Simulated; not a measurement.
# Sc: electron–phonon coupling and the meshes behind it

Sc, cubic, space group Fm3̄m (No. 225), a = 4.554 Å. Computed with PBEsol. λ is the coupling constant of electrons and phonons, and the mesh of the coupling is the one on which the scattering of electrons was summed.

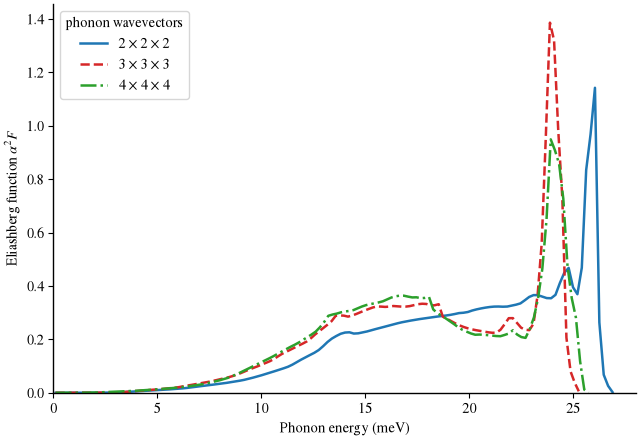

| phonon wavevectors | k-points | mesh of the coupling | λ | resistivity at 300 K (μΩ cm) |
| --- | --- | --- | --- | --- |
| 2 × 2 × 2 | 6 × 6 × 6 | 12 × 12 × 12 | 0.545 | 38.5 |
| 3 × 3 × 3 | 9 × 9 × 9 | 12 × 12 × 12 | 0.593 | 42.0 |
| 4 × 4 × 4 | 12 × 12 × 12 | 20 × 20 × 20 | 0.601 | 41.8 |

From the coarsest to the finest set of meshes λ goes from 0.545 to 0.601; the last step changes it by 1.4 %. The table tells which of the meshes change from run to run. Halving the mesh of the coupling within the last run changes λ by 6 %, so it is settled no better than that. How far the last value still is from that of endlessly fine meshes can't be read off these runs.

This is not the usual form of Sc, which has the space group P6₃/mmc.

Run times and hardware (DFPT phonons and electron-phonon coupling, PBEsol, Sc, 1 atom, cutoff 420 eV), all on 4 threads of Arm Neoverse V1, shared host:

| k-mesh | q-mesh | dense mesh | wall time |
| --- | --- | --- | --- |
| 6×6×6 | 2×2×2 | 12×12×12 | 13 s |
| 9×9×9 | 3×3×3 | 12×12×12 | 29 s |
| 12×12×12 | 4×4×4 | 20×20×20 | 2.1 min |
